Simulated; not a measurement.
# Unfolded bands of TiPd₃

TiPd₃, cubic, space group Pm3̄m (No. 221); a = 3.820 Å. The primitive cell is four times as large as that of a simpler lattice with one atom a cell, if the elements that take turns on its sites are counted as one. Each dot is a state; its area is the share of a small-cell state that it holds at that k. Taken from an LDA calculation by the program (a plane-wave cutoff of 420 eV and 10 × 10 × 10 k-points). Zero is the Fermi level. Labels are those of the small cell's zone, taken as ideal.

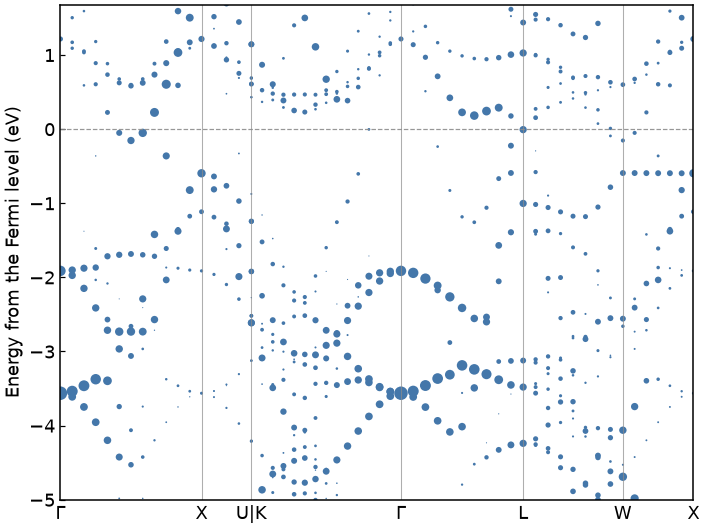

Levels that hold at least 0.8 of a state, those at one energy counted together, carry 35 % of the filled weight down to −5.0 eV, fragments under one half 34 %. Parts of the simple lattice's bands survive, others are split by the order. Deeper bands aren't counted, and may be mixed less or more.

Spin–orbit coupling is left out.

The run (SCF, states at listed k-points, bands and DOS, LDA, TiPd3, 4 atoms, k-mesh 10×10×10, cutoff 420 eV, dense mesh 12×12×12) took 3.3 s on 4 threads of Intel Xeon Gold 6455B (Sapphire Rapids), shared host.
